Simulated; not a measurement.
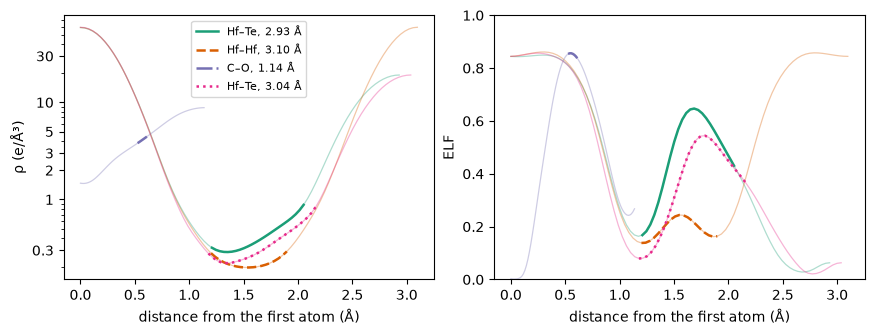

*Hf$_{3}$Te$_{2}$CO (slab). Valence charge density (pseudo) and ELF along straight lines between neighbouring atoms. Thin, pale parts lie inside the atomic spheres.*

A point of a scan over the structure, not its minimum; PAW files of the earlier set (soft_1).

These are results of an electronic-structure code, DFT PBE+D3(BJ), scalar-relativistic, plane waves, PAW, not measurements.

In a PAW calculation such maps are meaningful between the atoms, not at the nuclei.

Q: What can be read from the curves?

A: Hf–Te (2.93 Å): ρ is about 0.3 e/Å³ halfway; the ELF peaks at about 0.65 in the valence shell of Te, 1.2 Å from its nucleus, and is about 0.45 at the midpoint.
Hf–Hf (3.10 Å): ρ at the midpoint is about 0.2 e/Å³; the ELF is about 0.25 at the midpoint; no localised pair shows between them.
C–O (1.14 Å): ρ at the midpoint is about 4.1 e/Å³; the ELF peaks at about 0.85 between the atoms.
Hf–Te (3.04 Å): ρ is about 0.25 e/Å³ halfway, with its minimum of 0.22 e/Å³ about 1.3 Å from Hf; the ELF peaks at about 0.55 in the valence shell of Te, 1.3 Å from its nucleus, and is about 0.35 at the midpoint.

The PBE+D3(BJ) relaxation behind this (7 atoms in its input) needed 9.1 min on one thread of Arm Neoverse N1, with a peak memory of 0.65 GiB. Launch command: `dft run input.yaml --threads 1 --pin off --max-ram 3072MiB --backend cpu --events-out ev --progress --plain --runs-dir out`. The host was shared, so the time is rough. The program was a development build.
